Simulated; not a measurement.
**Run report: Hf$_{3}$N$_{2}$, geometry relaxation (part 1 of 2)**

Hf$_{3}$N$_{2}$ (5 atoms in the cell), computed with DFT PBE, scalar-relativistic, plane waves, PAW, PAW set soft_1, no spin polarisation.

The structure derives from a Materials Project entry. Figures and captions count atoms from 1; the log counts them from 0 in places.

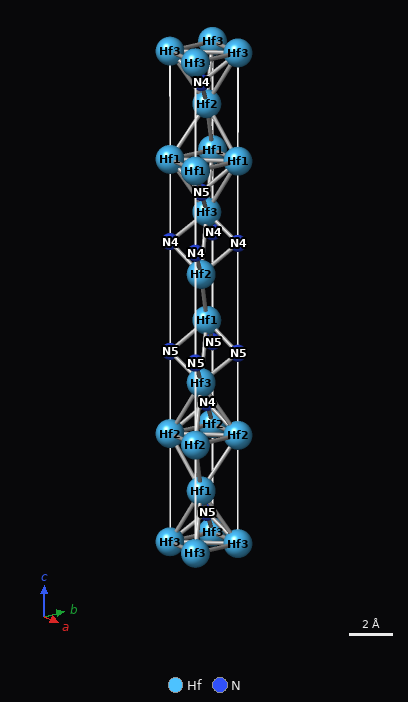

The input geometry (ball-and-stick view of the cell 3 times as large as that of the calculation, set on its symmetry axes, seen slightly off an axis; atoms are numbered from 1 in the order of the input). An atom can appear more than once, as a periodic image.

Input file:
```yaml
crystal:
  lattice:
    - [1.5994260774, 0.9234290764, 7.7548432223]
    - [-1.5994260774, 0.9234290764, 7.7548432223]
    - [0.0, -1.8468581527, 7.7548432223]
  atoms:
    - { symbol: Hf, position: [0.77941866, 0.77941866, 0.77941866] }
    - { symbol: Hf, position: [0.22058134, 0.22058134, 0.22058134] }
    - { symbol: Hf, position: [0.0, 0.0, 0.0] }
    - { symbol: "N", position: [0.61191553, 0.61191553, 0.61191553] }
    - { symbol: "N", position: [0.38808447, 0.38808447, 0.38808447] }
basis:
  ecutwfc: 520.0
kpoints:
  mp_grid: { grid: [15, 15, 15] }
hamiltonian:
  xc: pbe
  pseudopotentials: { kind: paw, paw: { folder: soft_1 } }
scf:
  occupations: { method: gaussian, width: 0.1 }
output:
  forces: true
  stress: true
  eigenvalues: true
  write_density: true
  write_potential: true
  elf: true
  volumetric_format: npy
relax:
  adjacent_minimum: "off"
  f_tol: 0.005
  max_steps: 80
  cell: { stress_tol: 0.05 }
```

Launch command:
```bash
dft run input.yaml --threads 2 --pin off --max-ram 4096MiB --backend cpu --events-out ev --progress --plain --runs-dir out
```

Output:
```
basis.fft_grid_basis auto: the FFT boxes are laid along the combinations [[1, -1, 0], [0, 1, 0], [0, -1, 1]] of the cell's own vectors, 3.199, 7.972 and 3.199 Å long. The dense box has 24×60×24 points. Along the cell's own vectors, as sized, it would have 60×60×60, 6.25 times as many. Of the 12 symmetry operations that the crystal satisfies within crystal.symmetry.tolerance (time reversal apart; of a slab, those that keep its plane) the dense box along the cell's own vectors carries 12, and the one as laid loses 8 of those. basis.fft_grid_basis: typed keeps the cell's own vectors: state it where this run's energies or levels are differenced outside the engine with another run's, or held beside a run that keeps those vectors. Those combinations have planes normal to reciprocal vector 3, as the cell's own vectors have. Each planar average written beside output.write_density, output.write_potential has a row for each plane of the box: 24. The volumetric files lie along those combinations, not along the cell's own vectors: a cube or XSF file states them, and fields.json those of NumPy files.
Engine: dft, aarch64-unknown-linux-gnu
Pseudopotentials: kind: paw
Pseudopotential: Hf, paw, valence charge 26, recommended cutoff 420 eV (normal), [file]
Pseudopotential: N, paw, valence charge 5, recommended cutoff 420 eV (normal), [file]
Functional definition: PBE
  parameter kappa = 0.804
  parameter beta = 0.06672455060314922
  exchange = pbe_x(kappa = kappa, mu = beta*pi^2/3)
  correlation = pbe_c(beta = beta)
Crystal: 5 atoms, lattice volume = 68.721 Å³
Basis set: ecut = 520 eV, 1817 PW (Γ), FFT grids on a1−a2, a2, −a2+a3, exchange–correlation on 48×120×48 points (8 copies of the dense FFT grid, shifted against one another)
Bands: 53, of which v1, the nominal top of the filled ones, is band 44 counted from 1 (43 counted from 0)
Symmetry: 12 space group operations
Space group: R-3m (ITA 166), of the structure as read, at distance tolerance 4.1e-5 Å
k-points: 344 of 3375
Non-local potential: Hf, projectors of the file, l = 0: 3, l = 1: 2, l = 2: 2, l = 3: 3
Non-local potential: N, projectors of the file, l = 0: 2, l = 1: 2, l = 2: 1
PAW form: soft (Blöchl's): semilocal exchange-correlation on the pseudo side does not see the compensation charge
PAW one-centre angular grid: Hf, 590 points (default); XC on 64 Gauss nodes
PAW one-centre angular grid: N, 110 points (default); XC on 64 Gauss nodes
Initial density: superposition of atomic densities (chi_scale 0.1, normalization cell, long waves kept (reshape's long-wave potential 0.98 eV rms))
Initial wavefunctions: pseudopotential atomic-orbital guess
Functional: x = pbe(κ = 0.804, μ = 0.2195149727645171), c = pbe(β = 0.06672455060314922)
SCF iter   1: F=—  HF=-47947.065206 eV  |F-HF|=—  |Δ(HF+E_count)|=         —  Δρ=8.40e-2  dr2=4.01e1  ethr=3.10e-3  ⟨swp⟩=5.0  Hψ=55578  notcnv=0  defer=105
preconditioner: auto → Kerker (q_TF=auto, 2.843 Å⁻¹)  [metal: Δε(μ)=0.023 eV  Ē_g=17.479 eV  σ=0.100 eV  W_gap=0.13  n_scr=30 (ndim 8)  ℏωp=40.6 eV  f_vac=0.000  D(μ)=0.89/eV (n_scr^D=2)]
SCF iter   2: F=—  HF=-47944.606900 eV  |F-HF|=—  |Δ(HF+E_count)|=    2.46e0  Δρ=5.38e-2  dr2=2.03e1  ethr=3.10e-3  ⟨swp⟩=2.9  Hψ=25038  notcnv=0  defer=969
SCF iter   3: F=—  HF=-47942.491679 eV  |F-HF|=—  |Δ(HF+E_count)|=    2.12e0  Δρ=3.28e-2  dr2=4.30e0  ethr=3.10e-3  ⟨swp⟩=3.5  Hψ=37678  notcnv=0  defer=1159
SCF iter   4: F=—  HF=-47941.711141 eV  |F-HF|=—  |Δ(HF+E_count)|=   7.81e-1  Δρ=1.75e-2  dr2=2.14e-1  ethr=3.10e-3  ⟨swp⟩=3.3  Hψ=34495  notcnv=0  defer=1174
SCF iter   5: F=—  HF=-47941.687977 eV  |F-HF|=—  |Δ(HF+E_count)|=   2.32e-2  Δρ=8.28e-3  dr2=6.22e-2  ethr=2.44e-4  ⟨swp⟩=2.2  Hψ=32868  notcnv=0  defer=1162
SCF iter   6: F=—  HF=-47941.662514 eV  |F-HF|=—  |Δ(HF+E_count)|=   2.55e-2  Δρ=3.46e-3  dr2=1.75e-2  ethr=7.07e-5  ⟨swp⟩=2.0  Hψ=34133  notcnv=0  defer=1162
SCF iter   7: F=—  HF=-47941.660824 eV  |F-HF|=—  |Δ(HF+E_count)|=   1.69e-3  Δρ=1.68e-3  dr2=5.00e-3  ethr=1.99e-5  ⟨swp⟩=2.0  Hψ=32232  notcnv=0  defer=1162
SCF iter   8: F=—  HF=-47941.660184 eV  |F-HF|=—  |Δ(HF+E_count)|=   6.40e-4  Δρ=7.82e-4  dr2=4.71e-4  ethr=5.68e-6  ⟨swp⟩=2.0  Hψ=27093  notcnv=0  defer=1162
SCF iter   9: F=—  HF=-47941.659901 eV  |F-HF|=—  |Δ(HF+E_count)|=   2.84e-4  Δρ=3.47e-4  dr2=3.92e-4  ethr=5.36e-7  ⟨swp⟩=2.0  Hψ=32244  notcnv=0  defer=1162
SCF iter  10: F=—  HF=-47941.659849 eV  |F-HF|=—  |Δ(HF+E_count)|=   5.16e-5  Δρ=1.28e-4  dr2=3.59e-5  ethr=4.46e-7  ⟨swp⟩=2.0  Hψ=20171  notcnv=0  defer=1162
SCF iter  11: F=—  HF=-47941.659848 eV  |F-HF|=—  |Δ(HF+E_count)|=   7.63e-7  Δρ=5.49e-5  dr2=5.77e-6  ethr=4.08e-8  ⟨swp⟩=2.0  Hψ=30270  notcnv=0  defer=1162
SCF iter  12: F=—  HF=-47941.659847 eV  |F-HF|=—  |Δ(HF+E_count)|=   8.47e-7  Δρ=1.85e-5  dr2=4.37e-7  ethr=6.56e-9  ⟨swp⟩=2.0  Hψ=21275  notcnv=0  defer=1162
SCF iter  13: F=-47941.659847 eV  HF=-47941.659847 eV  |F-HF|=2.92e-8  |Δ(HF+E_count)|=   5.33e-8  Δρ=9.19e-6  dr2=4.17e-8  ethr=1.14e-10  ⟨swp⟩=16.1  Hψ=151324  notcnv=0
SCF 1 converged in 13 iterations: F = -47941.659847 eV  dr2 = 4.17e-8
  greatest PAW one-centre occupation: 0.999 electrons in one spin orbital (limit 2), on the Hf atom at site 1 (counted from 0), in its partial waves of l = 0
relax step   1: F+E_penalty+E_count = -47941.65984727 eV  Δ(F+E_penalty+E_count) = +0.000e0 eV  max|allowed force component| = 1.811e-1 eV/Å  Δτ_max = 0.0000 Å  P = +4.958 GPa  Ω = 68.721 Å³  (13 SCF iters, dr2 threshold 1.00e-7 eV, accepted)
Crystal: 5 atoms, lattice volume = 73.730 Å³
Basis set: ecut = 520 eV, 1967 PW (Γ), FFT grids on a1−a2, a2, −a2+a3, exchange–correlation on 48×120×48 points (8 copies of the dense FFT grid, shifted against one another)
Initial density: handed on by an earlier stage of this run
Initial wavefunctions: those handed on with the density
iter 1 solved again at ethr=2.59e-3 eV; its pass at ethr=3.10e-3 eV (dr2=2.28e0 eV) is discarded
SCF iter   1: F=—  HF=-47941.715335 eV  |F-HF|=—  |Δ(HF+E_count)|=         —  Δρ=2.01e-2  dr2=2.29e0  ethr=2.59e-3  ⟨swp⟩=1.2  Hψ=92006  notcnv=0
preconditioner: auto → Kerker (q_TF=auto, 2.810 Å⁻¹)  [metal: Δε(μ)=0.010 eV  Ē_g=17.858 eV  σ=0.100 eV  W_gap=0.06  n_scr=30 (ndim 8)  ℏωp=39.2 eV  f_vac=0.000  D(μ)=2.06/eV (n_scr^D=10)]
SCF iter   2: F=—  HF=-47941.578576 eV  |F-HF|=—  |Δ(HF+E_count)|=   1.37e-1  Δρ=1.13e-2  dr2=8.01e-1  ethr=2.59e-3  ⟨swp⟩=2.1  Hψ=21148  notcnv=0
SCF iter   3: F=—  HF=-47941.547569 eV  |F-HF|=—  |Δ(HF+E_count)|=   3.10e-2  Δρ=6.07e-3  dr2=1.57e-1  ethr=9.11e-4  ⟨swp⟩=2.5  Hψ=33817  notcnv=0  defer=1044
SCF iter   4: F=—  HF=-47941.486347 eV  |F-HF|=—  |Δ(HF+E_count)|=   6.12e-2  Δρ=2.78e-3  dr2=1.65e-2  ethr=1.79e-4  ⟨swp⟩=2.0  Hψ=29952  notcnv=0  defer=1097
SCF iter   5: F=—  HF=-47941.484942 eV  |F-HF|=—  |Δ(HF+E_count)|=   1.41e-3  Δρ=2.76e-3  dr2=4.72e-3  ethr=1.87e-5  ⟨swp⟩=3.0  Hψ=37777  notcnv=0  defer=1097
SCF iter   6: F=—  HF=-47941.481162 eV  |F-HF|=—  |Δ(HF+E_count)|=   3.78e-3  Δρ=1.01e-3  dr2=8.50e-4  ethr=5.37e-6  ⟨swp⟩=2.5  Hψ=33212  notcnv=0  defer=1097
SCF iter   7: F=—  HF=-47941.480397 eV  |F-HF|=—  |Δ(HF+E_count)|=   7.64e-4  Δρ=4.41e-4  dr2=7.93e-5  ethr=9.66e-7  ⟨swp⟩=3.0  Hψ=35139  notcnv=0  defer=1097
SCF iter   8: F=—  HF=-47941.480362 eV  |F-HF|=—  |Δ(HF+E_count)|=   3.50e-5  Δρ=2.38e-4  dr2=3.35e-5  ethr=9.02e-8  ⟨swp⟩=2.4  Hψ=33402  notcnv=0  defer=1099
SCF iter   9: F=—  HF=-47941.480349 eV  |F-HF|=—  |Δ(HF+E_count)|=   1.30e-5  Δρ=9.66e-5  dr2=8.09e-6  ethr=3.80e-8  ⟨swp⟩=2.9  Hψ=35119  notcnv=0  defer=1101
SCF iter  10: F=—  HF=-47941.480348 eV  |F-HF|=—  |Δ(HF+E_count)|=   1.24e-6  Δρ=4.02e-5  dr2=1.48e-6  ethr=9.20e-9  ⟨swp⟩=2.0  Hψ=29151  notcnv=0  defer=1103
SCF iter  11: F=-47941.480348 eV  HF=-47941.480348 eV  |F-HF|=1.45e-7  |Δ(HF+E_count)|=   3.75e-7  Δρ=1.36e-5  dr2=2.01e-7  ethr=5.68e-10  ⟨swp⟩=17.8  Hψ=204078  notcnv=0
SCF 2 converged in 11 iterations: F = -47941.480348 eV  dr2 = 2.01e-7
relax step   2: F+E_penalty+E_count = -47941.48034764 eV  Δ(F+E_penalty+E_count) = +1.795e-1 eV  max|allowed force component| = 9.449e-1 eV/Å  Δτ_max = 0.0986 Å  P = -6.799 GPa  Ω = 73.730 Å³  energy of the carried Pulay correction = -5.183e-4 eV  (11 SCF iters, dr2 threshold 5.00e-7 eV, rejected (line search))
Crystal: 5 atoms, lattice volume = 70.308 Å³
Basis set: ecut = 520 eV, 1847 PW (Γ), FFT grids on a1−a2, a2, −a2+a3, exchange–correlation on 48×120×48 points (8 copies of the dense FFT grid, shifted against one another)
iter 1 solved again at ethr=1.08e-3 eV; its pass at ethr=3.10e-3 eV (dr2=9.54e-1 eV) is discarded
SCF iter   1: F=—  HF=-47941.807486 eV  |F-HF|=—  |Δ(HF+E_count)|=         —  Δρ=1.55e-2  dr2=9.58e-1  ethr=1.08e-3  ⟨swp⟩=1.5  Hψ=87628  notcnv=0
preconditioner: auto → Kerker (q_TF=auto, 2.832 Å⁻¹)  [metal: Δε(μ)=0.031 eV  Ē_g=17.840 eV  σ=0.100 eV  W_gap=0.17  n_scr=30 (ndim 8)  ℏωp=40.1 eV  f_vac=0.000  D(μ)=1.16/eV (n_scr^D=4)]
SCF iter   2: F=—  HF=-47941.742120 eV  |F-HF|=—  |Δ(HF+E_count)|=   6.54e-2  Δρ=9.20e-3  dr2=4.39e-1  ethr=1.08e-3  ⟨swp⟩=2.2  Hψ=21209  notcnv=0  defer=1
SCF iter   3: F=—  HF=-47941.702102 eV  |F-HF|=—  |Δ(HF+E_count)|=   4.00e-2  Δρ=3.20e-3  dr2=2.45e-2  ethr=4.99e-4  ⟨swp⟩=2.9  Hψ=32617  notcnv=0  defer=63
SCF iter   4: F=—  HF=-47941.685140 eV  |F-HF|=—  |Δ(HF+E_count)|=   1.70e-2  Δρ=2.10e-3  dr2=3.89e-3  ethr=2.78e-5  ⟨swp⟩=2.1  Hψ=29210  notcnv=0  defer=95
SCF iter   5: F=—  HF=-47941.684554 eV  |F-HF|=—  |Δ(HF+E_count)|=   5.85e-4  Δρ=1.04e-3  dr2=1.29e-3  ethr=4.42e-6  ⟨swp⟩=2.0  Hψ=32200  notcnv=0  defer=95
SCF iter   6: F=—  HF=-47941.684210 eV  |F-HF|=—  |Δ(HF+E_count)|=   3.44e-4  Δρ=3.39e-4  dr2=1.41e-4  ethr=1.46e-6  ⟨swp⟩=2.0  Hψ=28054  notcnv=0  defer=95
SCF iter   7: F=—  HF=-47941.684154 eV  |F-HF|=—  |Δ(HF+E_count)|=   5.68e-5  Δρ=1.77e-4  dr2=3.89e-5  ethr=1.61e-7  ⟨swp⟩=2.0  Hψ=32224  notcnv=0  defer=95
SCF iter   8: F=—  HF=-47941.684168 eV  |F-HF|=—  |Δ(HF+E_count)|=   1.47e-5  Δρ=1.41e-4  dr2=1.16e-5  ethr=4.42e-8  ⟨swp⟩=2.2  Hψ=32272  notcnv=0  defer=95
SCF iter   9: F=—  HF=-47941.684162 eV  |F-HF|=—  |Δ(HF+E_count)|=   6.33e-6  Δρ=3.10e-5  dr2=1.52e-6  ethr=1.31e-8  ⟨swp⟩=2.0  Hψ=31955  notcnv=0  defer=95
SCF iter  10: F=—  HF=-47941.684162 eV  |F-HF|=—  |Δ(HF+E_count)|=   4.28e-7  Δρ=1.02e-5  dr2=9.77e-8  ethr=1.73e-9  ⟨swp⟩=2.0  Hψ=28685  notcnv=0  defer=95
SCF iter  11: F=—  HF=-47941.684162 eV  |F-HF|=—  |Δ(HF+E_count)|=   2.28e-8  Δρ=4.83e-6  dr2=1.30e-8  ethr=1.11e-10  ⟨swp⟩=2.0  Hψ=32194  notcnv=0  defer=95
SCF iter  12: F=—  HF=-47941.684162 eV  |F-HF|=—  |Δ(HF+E_count)|=   1.08e-9  Δρ=1.44e-6  dr2=1.11e-9  ethr=1.48e-11  ⟨swp⟩=2.0  Hψ=32193  notcnv=0  defer=95
SCF iter  13: F=—  HF=-47941.684162 eV  |F-HF|=—  |Δ(HF+E_count)|=   1.18e-9  Δρ=5.57e-7  dr2=1.76e-10  ethr=1.26e-12  ⟨swp⟩=3.0  Hψ=35193  notcnv=0  defer=95
SCF iter  14: F=-47941.684162 eV  HF=-47941.684162 eV  |F-HF|=5.82e-11  |Δ(HF+E_count)|=  7.28e-11  Δρ=2.20e-7  dr2=4.17e-11  ethr=1.00e-12  ⟨swp⟩=12.7  Hψ=125637  notcnv=0
SCF 3 converged in 14 iterations: F = -47941.684162 eV  dr2 = 4.17e-11
relax step   3: F+E_penalty+E_count = -47941.68416239 eV  Δ(F+E_penalty+E_count) = -2.432e-2 eV  max|allowed force component| = 6.403e-2 eV/Å  Δτ_max = 0.0080 Å  P = -0.081 GPa  Ω = 70.308 Å³  energy of the carried Pulay correction = -1.682e-4 eV  (14 SCF iters, accepted)
Crystal: 5 atoms, lattice volume = 70.244 Å³
Basis set: ecut = 520 eV, 1841 PW (Γ), FFT grids on a1−a2, a2, −a2+a3, exchange–correlation on 48×120×48 points (8 copies of the dense FFT grid, shifted against one another)
iter 1 solved again at ethr=2.14e-6 eV; its pass at ethr=3.10e-3 eV (dr2=1.88e-3 eV) is discarded
SCF iter   1: F=—  HF=-47941.684951 eV  |F-HF|=—  |Δ(HF+E_count)|=         —  Δρ=8.26e-4  dr2=1.84e-3  ethr=2.14e-6  ⟨swp⟩=1.4  Hψ=63292  notcnv=0
preconditioner: auto → Kerker (q_TF=auto, 2.833 Å⁻¹)  [metal: Δε(μ)=0.003 eV  Ē_g=17.865 eV  σ=0.100 eV  W_gap=0.02  n_scr=30 (ndim 8)  ℏωp=40.1 eV  f_vac=0.000  D(μ)=1.47/eV (n_scr^D=4)]
SCF iter   2: F=—  HF=-47941.684825 eV  |F-HF|=—  |Δ(HF+E_count)|=   1.26e-4  Δρ=4.43e-4  dr2=7.22e-4  ethr=2.09e-6  ⟨swp⟩=1.0  Hψ=18232  notcnv=0
SCF iter   3: F=—  HF=-47941.684754 eV  |F-HF|=—  |Δ(HF+E_count)|=   7.10e-5  Δρ=1.80e-4  dr2=7.88e-5  ethr=8.21e-7  ⟨swp⟩=2.0  Hψ=26132  notcnv=0
SCF iter   4: F=—  HF=-47941.684741 eV  |F-HF|=—  |Δ(HF+E_count)|=   1.24e-5  Δρ=8.00e-5  dr2=8.86e-6  ethr=8.96e-8  ⟨swp⟩=2.3  Hψ=30453  notcnv=0
SCF iter   5: F=—  HF=-47941.684740 eV  |F-HF|=—  |Δ(HF+E_count)|=   1.01e-6  Δρ=4.46e-5  dr2=1.81e-6  ethr=1.01e-8  ⟨swp⟩=2.5  Hψ=31888  notcnv=0
SCF iter   6: F=—  HF=-47941.684740 eV  |F-HF|=—  |Δ(HF+E_count)|=   6.41e-7  Δρ=1.22e-5  dr2=1.31e-7  ethr=2.91e-10  ⟨swp⟩=9.6  Hψ=153452  notcnv=0
SCF iter   7: F=-47941.684740 eV  HF=-47941.684740 eV  |F-HF|=1.15e-7  |Δ(HF+E_count)|=   1.80e-9  Δρ=9.08e-6  dr2=8.18e-8  ethr=1.49e-10  ⟨swp⟩=10.9  Hψ=161011  notcnv=0
SCF 4 converged in 7 iterations: F = -47941.684740 eV  dr2 = 8.18e-8
  Residual-converged pass: ⟨swp⟩=1.1  Hψ=19626  notcnv=0  max |occ|·‖R‖ = 7.1e-9 eV (tolerance 1.0e-8 eV)  dr2=8.18e-8  dr2_onsite=9.57e-8  max |Δocc| = 9.0e-11
relax step   4: F+E_penalty+E_count = -47941.68473970 eV  Δ(F+E_penalty+E_count) = -5.773e-4 eV  max|allowed force component| = 1.213e-2 eV/Å  Δτ_max = 0.0051 Å  P = -0.019 GPa  Ω = 70.244 Å³  energy of the carried Pulay correction = -1.616e-4 eV  (7 SCF iters, dr2 threshold 2.56e-7 eV, accepted)
Crystal: 5 atoms, lattice volume = 70.240 Å³
iter 1 solved again at ethr=3.56e-8 eV; its pass at ethr=3.10e-3 eV (dr2=3.13e-5 eV) is discarded
SCF iter   1: F=—  HF=-47941.684741 eV  |F-HF|=—  |Δ(HF+E_count)|=         —  Δρ=7.64e-5  dr2=3.13e-5  ethr=3.56e-8  ⟨swp⟩=1.0  Hψ=63028  notcnv=0
preconditioner: auto → Kerker (q_TF=auto, 2.833 Å⁻¹)  [metal: Δε(μ)=0.001 eV  Ē_g=17.865 eV  σ=0.100 eV  W_gap=0.00  n_scr=30 (ndim 8)  ℏωp=40.1 eV  f_vac=0.000  D(μ)=1.50/eV (n_scr^D=4)]
SCF iter   2: F=—  HF=-47941.684765 eV  |F-HF|=—  |Δ(HF+E_count)|=   2.44e-5  Δρ=4.59e-5  dr2=1.29e-5  ethr=3.56e-8  ⟨swp⟩=1.0  Hψ=18232  notcnv=0
SCF iter   3: F=—  HF=-47941.684758 eV  |F-HF|=—  |Δ(HF+E_count)|=   7.85e-6  Δρ=1.52e-5  dr2=6.00e-7  ethr=1.47e-8  ⟨swp⟩=2.3  Hψ=25821  notcnv=0
SCF iter   4: F=—  HF=-47941.684757 eV  |F-HF|=—  |Δ(HF+E_count)|=   1.58e-7  Δρ=1.10e-5  dr2=1.30e-7  ethr=6.82e-10  ⟨swp⟩=2.0  Hψ=33080  notcnv=0
SCF iter   5: F=—  HF=-47941.684757 eV  |F-HF|=—  |Δ(HF+E_count)|=   3.41e-8  Δρ=3.85e-6  dr2=1.59e-8  ethr=1.48e-10  ⟨swp⟩=2.0  Hψ=29553  notcnv=0
SCF iter   6: F=-47941.684757 eV  HF=-47941.684757 eV  |F-HF|=4.77e-9  |Δ(HF+E_count)|=   4.98e-9  Δρ=1.72e-6  dr2=2.33e-9  ethr=1.17e-11  ⟨swp⟩=10.7  Hψ=146380  notcnv=0
SCF 5 converged in 6 iterations: F = -47941.684757 eV  dr2 = 2.33e-9
relax step   5: F+E_penalty+E_count = -47941.68475737 eV  Δ(F+E_penalty+E_count) = -1.768e-5 eV  max|allowed force component| = 5.952e-3 eV/Å  Δτ_max = 0.0005 Å  P = -0.005 GPa  Ω = 70.240 Å³  energy of the carried Pulay correction = -1.611e-4 eV  (6 SCF iters, dr2 threshold 1.03e-8 eV, accepted)
Crystal: 5 atoms, lattice volume = 70.238 Å³
iter 1 solved again at ethr=4.28e-8 eV; its pass at ethr=3.10e-3 eV (dr2=3.76e-5 eV) is discarded
SCF iter   1: F=—  HF=-47941.684750 eV  |F-HF|=—  |Δ(HF+E_count)|=         —  Δρ=8.02e-5  dr2=3.75e-5  ethr=4.28e-8  ⟨swp⟩=1.1  Hψ=63011  notcnv=0
preconditioner: auto → Kerker (q_TF=auto, 2.833 Å⁻¹)  [metal: Δε(μ)=0.002 eV  Ē_g=17.866 eV  σ=0.100 eV  W_gap=0.01  n_scr=30 (ndim 8)  ℏωp=40.1 eV  f_vac=0.000  D(μ)=1.50/eV (n_scr^D=4)]
SCF iter   2: F=—  HF=-47941.684775 eV  |F-HF|=—  |Δ(HF+E_count)|=   2.46e-5  Δρ=4.85e-5  dr2=1.58e-5  ethr=4.26e-8  ⟨swp⟩=1.0  Hψ=18232  notcnv=0
SCF iter   3: F=—  HF=-47941.684766 eV  |F-HF|=—  |Δ(HF+E_count)|=   8.72e-6  Δρ=1.67e-5  dr2=7.26e-7  ethr=1.79e-8  ⟨swp⟩=2.0  Hψ=28510  notcnv=0
SCF iter   4: F=—  HF=-47941.684765 eV  |F-HF|=—  |Δ(HF+E_count)|=   1.62e-6  Δρ=1.17e-5  dr2=1.62e-7  ethr=8.24e-10  ⟨swp⟩=2.0  Hψ=31646  notcnv=0
SCF iter   5: F=—  HF=-47941.684765 eV  |F-HF|=—  |Δ(HF+E_count)|=   3.49e-8  Δρ=4.99e-6  dr2=2.01e-8  ethr=1.84e-10  ⟨swp⟩=2.0  Hψ=33378  notcnv=0
SCF iter   6: F=-47941.684765 eV  HF=-47941.684765 eV  |F-HF|=2.63e-9  |Δ(HF+E_count)|=   4.82e-9  Δρ=1.91e-6  dr2=2.86e-9  ethr=7.14e-12  ⟨swp⟩=8.1  Hψ=121717  notcnv=0
SCF 6 converged in 6 iterations: F = -47941.684765 eV  dr2 = 2.86e-9
```

The PBE cell relaxation behind this (5 atoms in its input) took 16 min of wall time on 2 threads of Arm Neoverse N1, with a peak memory of 1.3 GiB. The host was shared with other jobs. The program was a development build.
